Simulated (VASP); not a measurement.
# Density of states of Ca

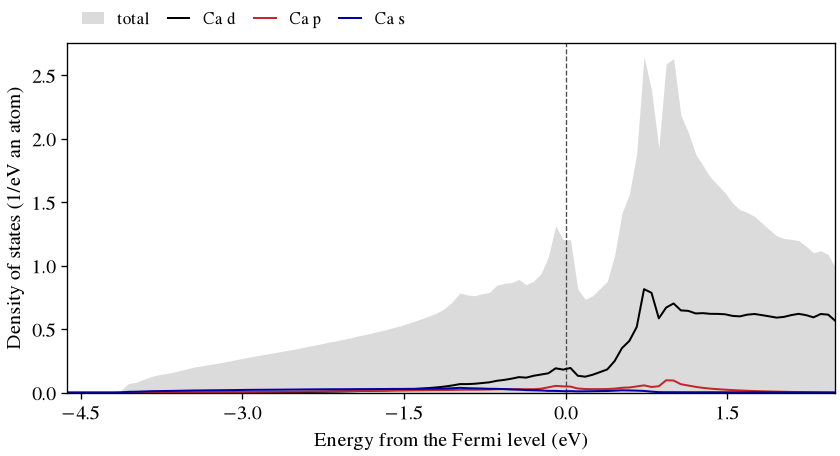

Calcium (Ca) in the cubic space group Fm3̄m; a = 5.559 Å. Calculated in VASP with the SCAN functional (12 × 12 × 12 k-points). The cell was relaxed with SCAN. Zero is the Fermi level.

At the Fermi level there are 1.2 states per eV and atom. By $\gamma = \pi^2 k_B^2 N(E_F)/3$ this means an electronic heat capacity of 2.9 mJ/(mol K²) times the temperature, before electron–phonon coupling raises it. From about −4.1 eV up to zero the filled states follow one another without a break and hold 2 electrons an atom. The run's other 8 electrons an atom lie deeper. What lies between the atoms' spheres is in the total alone.

Measured cost: 53 s on 2 MPI ranks of Intel Xeon 6975P-C (Granite Rapids), shared host (VASP, SCF and DOS, SCAN, Ca, 1 atom, k-mesh 12×12×12, cutoff 400 eV).
